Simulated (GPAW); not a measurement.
# Cost against accuracy in the optics of BN, part 2 of 2

Settings are changed, step by step, from a base run on BN. The cell comes from an older database entry, whose edges can differ from later determinations, mostly by under a per cent.

GPAW 26.7.0; DFT, LDA, plane-wave PAW (GPAW data sets), scalar-relativistic, RPA, optical limit.

So far. Step 6 (Scissors of 1.2 eV): ε∞ goes from 4.07 to 3.69, the main peak goes from 5.74 to 6.94 eV and the centre of weight of the strongest loss peak goes from 7.94 to 9.23 eV, at about the same cost with the bands' step included (this step alone took 10 s, against 10 s).

The database entry behind the starting cell differs from later determinations by our own check (about 0.3 % short, minor phase), so it need not match the best structure at ambient conditions.

### 7. Scissors of 1.6 eV (continued)

The Im ε, E ∥ x has structure finer than the step of the table below, so its rows give means over 1 eV, whole bins alone (the curve runs from 0 to 14.0 eV). Peaks (eV: height): base run 5.8: 11.1; scissors of 1.6 eV 7.3: 11.1.

The runs together, line E ∥ x. The Im ε, E ∥ x by photon energy; means over each step:

```csv
photon energy (eV),base run,scissors of 1.6 eV
1,0.0256,0.0121
2,0.0637,0.0272
3,0.152,0.0505
4,0.814,0.0976
5,6.41,0.247
6,7.83,2.48
7,3.07,8.89
8,1.38,5.11
9,0.904,2.22
10,0.728,1.25
11,0.810,0.737
12,0.898,0.739
13,3.73,0.836
```

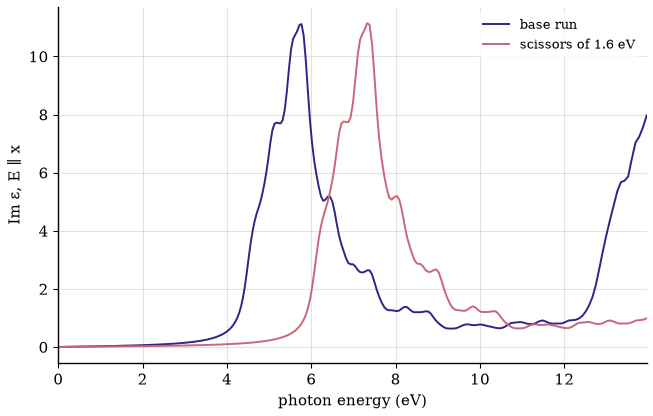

Im ε, E ∥ x against photon energy.

ε∞ goes from 4.07 to 3.58, the main peak goes from 5.74 to 7.34 eV and the centre of weight of the strongest loss peak goes from 7.94 to 9.66 eV, at about the same cost with the bands' step included (this step alone took 10 s, against 10 s).

### 8. Scissors of 2 eV

Contents of df.py:

```python
from gpaw.response.df import DielectricFunction

df = DielectricFunction('full.gpw', frequencies={'type': 'nonlinear', 'domega0': 0.03, 'omega2': 8},
                        ecut=50,
                        eta=0.15,
                        nbands=37,
                        eshift=2.0,
                        txt='df.txt')
for direction in ['x', 'z']:
    df.get_dielectric_function(xc='RPA', direction=direction, filename=f'df_{direction}.csv')
```

On the command line:

```sh
$ OMP_NUM_THREADS=1 python df.py
```

Numbers of over 12 decimals in the logs are rounded to 6 here.

What it wrote:

```text
Using integrator: PointIntegrator
NonLinearFrequencyDescriptor(from 0.000 to 64.819 eV, 497 points)
Nonperiodic BCs:  [False False False]
Using integrator: PointIntegrator
NonLinearFrequencyDescriptor(from 0.000 to 64.819 eV, 497 points)
Nonperiodic BCs:  [False False False]

Calculating chi0 body with:
    Ground state adapter containing:
    Number of spins: 1
    Number of kpoints: 1125
    Number of irreducible kpoints: 119
    Number of completely occupied states: 8
    Number of partially occupied states: 8

    Linear response parametrization:
    q_c: [0.0, 0.0, 0.0]
[...]
Calculating chi0 optical extensions with:
    Ground state adapter containing:
    Number of spins: 1
    Number of kpoints: 1125
    Number of irreducible kpoints: 119
    Number of completely occupied states: 8
    Number of partially occupied states: 8

    Linear response parametrization:
    Number of frequency points: 497
    Planewave cutoff: 50.0
    Number of bands: 37
    Number of planewaves: 37
    Broadening (eta): 0.15
Integrating chi0 head and wings.

Symmetries of q_c:
    Direct symmetries (Uq -> q): 12
    Indirect symmetries (TUq -> q): 0
In total 12 allowed symmetries.

119 groups of equivalent kpoints. 89.422222% reduction.

Integral kind: spectral function wings
```

The job ended after 10 s (1 thread of Arm Neoverse V2, shared host; peak memory 0.23 GiB).

Read-outs, printed or worked out from the files:

- electronic dielectric constant ε∞, mean over x, y and z (by symmetry where fewer were run): 3.490
- main peak of Im epsilon, first axis: 7.737 eV
- centre of weight of the strongest loss peak in the window: 10.09 eV

The Im ε, E ∥ x has structure finer than the step of the table below, so its rows give means over 1 eV, whole bins alone (the curve runs from 0 to 14.0 eV). Peaks (eV: height): base run 5.8: 11.1; scissors of 2 eV 7.7: 11.2.

The runs together, line E ∥ x. The Im ε, E ∥ x by photon energy; means over each step:

```csv
photon energy (eV),base run,scissors of 2 eV
1,0.0256,0.0104
2,0.0637,0.0229
3,0.152,0.0414
4,0.814,0.0753
5,6.41,0.162
6,7.83,0.825
7,3.07,6.44
8,1.38,7.87
9,0.904,3.09
10,0.728,1.40
11,0.810,0.911
12,0.898,0.731
13,3.73,0.814
```

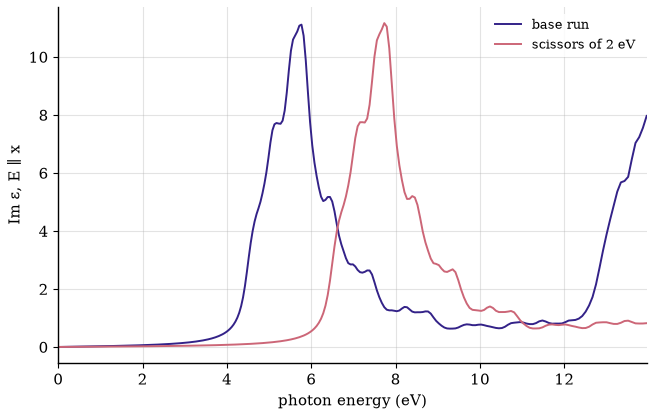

Im ε, E ∥ x, plotted against photon energy.

ε∞ goes from 4.07 to 3.49, the main peak goes from 5.74 to 7.74 eV and the centre of weight of the strongest loss peak goes from 7.94 to 10.1 eV, at about the same cost with the bands' step included (this step alone took 10 s, against 10 s).

### 9. Cost and result

Times include the step that made the bands; memory is that of the last step alone.

Times are for 1 thread of Arm Neoverse V2, shared host. The runs compared:

```csv
no.,run,"electronic dielectric constant ε∞, mean over x, y and z (by symmetry where fewer were run)","main peak of Im epsilon, first axis (eV)",centre of weight of the strongest loss peak in the window (eV),time,memory (GiB)
1,"dielectric function, RPA",4.072,5.745,7.944,1.8 min,0.23
2,scissors of 0.4 eV,3.930,6.145,8.376,1.8 min,0.23
3,scissors of 0.8 eV,3.803,6.538,8.807,1.8 min,0.23
4,scissors of 1.2 eV,3.688,6.939,9.235,1.8 min,0.23
5,scissors of 1.6 eV,3.585,7.339,9.661,1.8 min,0.23
6,scissors of 2 eV,3.490,7.737,10.09,1.8 min,0.23
```

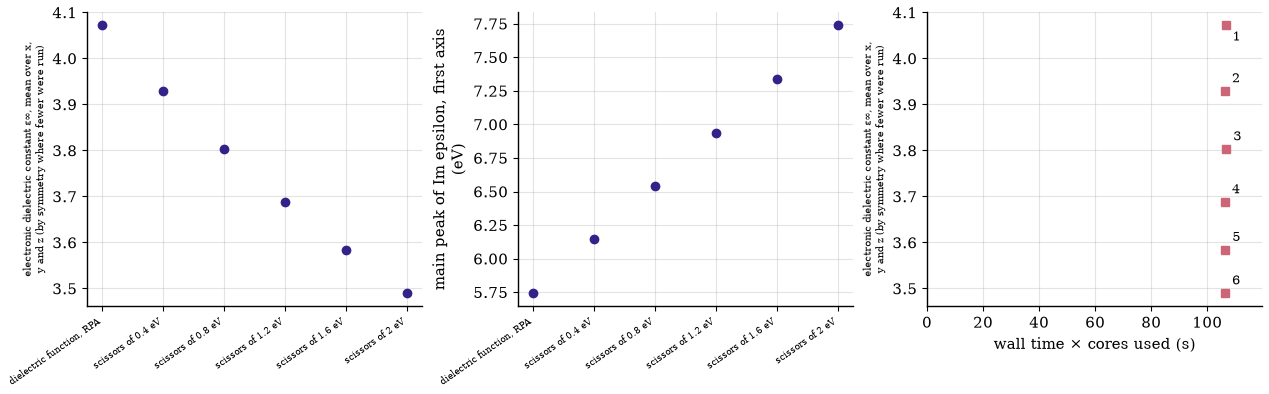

The series as plots; the last panel sets the first result against cost, with the runs numbered as in the table.

### 10. What came out

| Property | Result |
| --- | --- |
| electronic dielectric constant ε∞, mean over x, y and z (by symmetry where fewer were run) (RPA) | 4.07 |
| main peak of Im epsilon, first axis | 5.74 eV |
| centre of weight of the strongest loss peak in the window, first axis | 7.94 eV |

What this shows: ε∞ moves most in “scissors of 2 eV” (-14 %), “scissors of 1.6 eV” (-12 %) and “scissors of 1.2 eV” (-9 %). On the mesh the gap is 4.08 eV and the least direct gap 4.50 eV, so on this mesh the band edges lie at different points. Across the runs of step 9 the electronic dielectric constant ε∞, mean over x, y and z (by symmetry where fewer were run) runs from 3.49 (scissors of 2 eV) to 4.07 (dielectric function, RPA). Excitons and phonon-assisted transitions are missing; LDA gaps are as a rule too small, which pulls the onset down and ε∞ up. The sum runs over mesh points, so small or evenly spaced maxima can still be ripples of the mesh.

[Machine, clock and banner lines and Python warnings are left out of the logs.]

[Logs are printed without paths, hosts, clocks, repeated set-up lines and the standing remarks that a program may print on its own settings, such as how far it seeks lower states.]

[Hosts, paths, dates, database ids (printed as entryN), source tags and the programs' standing remarks are cut or masked in the printed files.]
